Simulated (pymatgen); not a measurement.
# BeAu: X-ray and neutron lines compared

BeAu (space group P2₁3, No. 198), with a = 4.668 Å. The two patterns below are simulations from the same structure, for Mo Kα radiation (0.7107 Å) and neutrons of 1 Å (without magnetic scattering). The axis Q = 4π sin θ/λ doesn’t depend on the wavelength, so lines of the same planes stand at the same place.

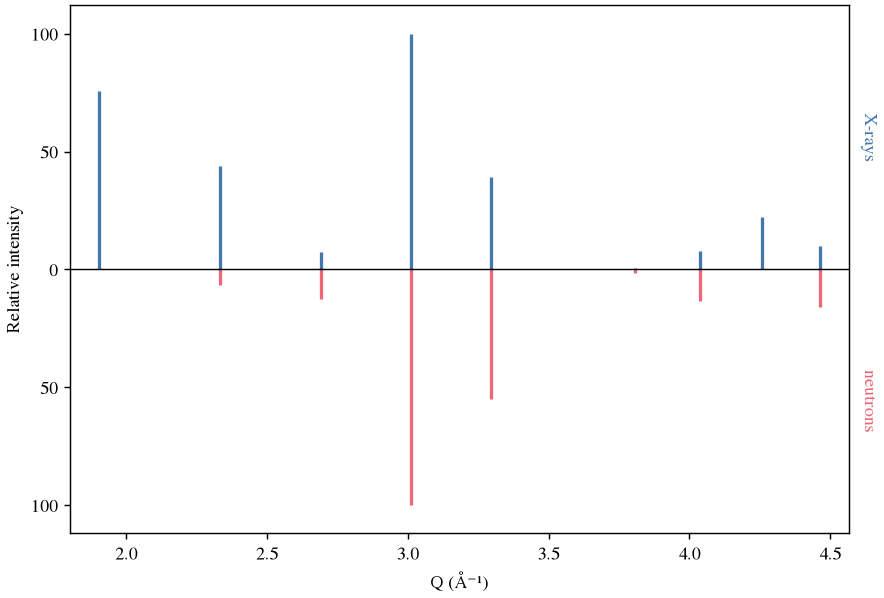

(210), at d = 2.088 Å, is the strongest line with both in the range shown. (111) goes from 44 % with X-rays to 7 % with neutrons. X-rays scatter from electrons, so Au with 79 of them outweighs Be with 4, and the atoms' scattering falls off towards high Q. Neutrons scatter from nuclei, without such a fall-off, and with scattering lengths that have nothing to do with the number of electrons: 7.6 fm for Au and 7.8 fm for Be. The X-ray pattern was computed with B factors of 0.6 to 1.2 Å², the neutron pattern with the atoms at rest. Both patterns are scaled to their strongest line in the range shown; lines under about 0.5 % are missing.

Run times and hardware (pymatgen, BeAu), all on 1 thread of Arm Neoverse V2, shared host:

| run | wall time |
| --- | --- |
| X-ray powder pattern | 1.3 s |
| neutron powder pattern | 1.3 s |
